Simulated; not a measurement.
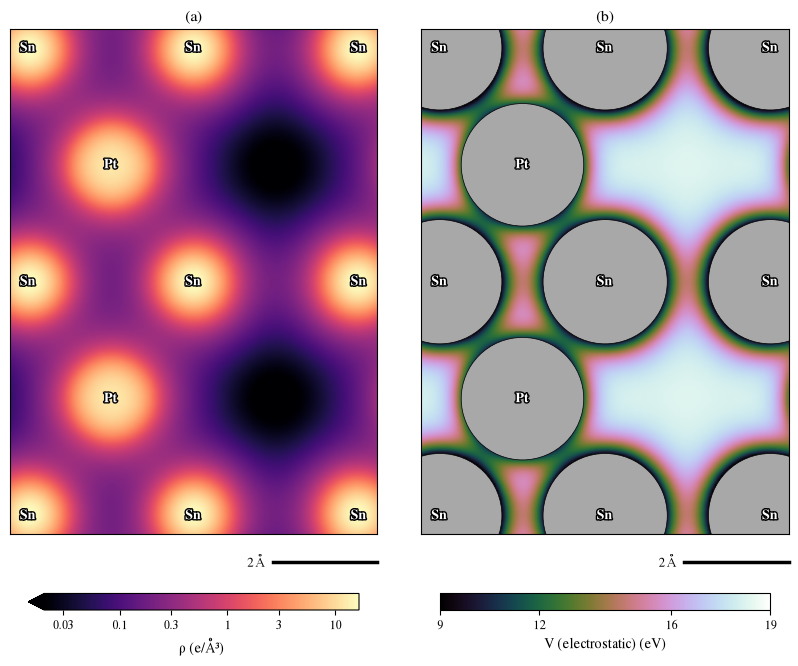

The picture shows: Sn2Pt. (a) valence pseudo-density; (b) electrostatic potential (local pseudopotential plus Hartree) felt by an electron on the (110) plane of the conventional cell. Grey discs cover the atomic cores in the potential map.

Space group Fm-3m; computed pressure about 6 GPa in this cell.

The calculation used DFT LDA, scalar-relativistic, plane waves, PAW.

> Read the bonding off the picture.

The section cuts through Sn and Pt sites. Sn–Pt (2.73 Å): ρ is about 0.4 e/Å³ halfway. Between the atoms the lowest density in this plane is 0.01 e/Å³. Outside the cores the potential energy rises away from the atoms and is highest about 2.7 Å from the nearest atoms; its zero is arbitrary.

Cost: a run of the LDA cell relaxation behind this (3 atoms in its input) took 32 s of wall time on one thread of Arm Neoverse V2, with a peak memory of 0.41 GiB. The host was shared with other jobs. The program was a development build.
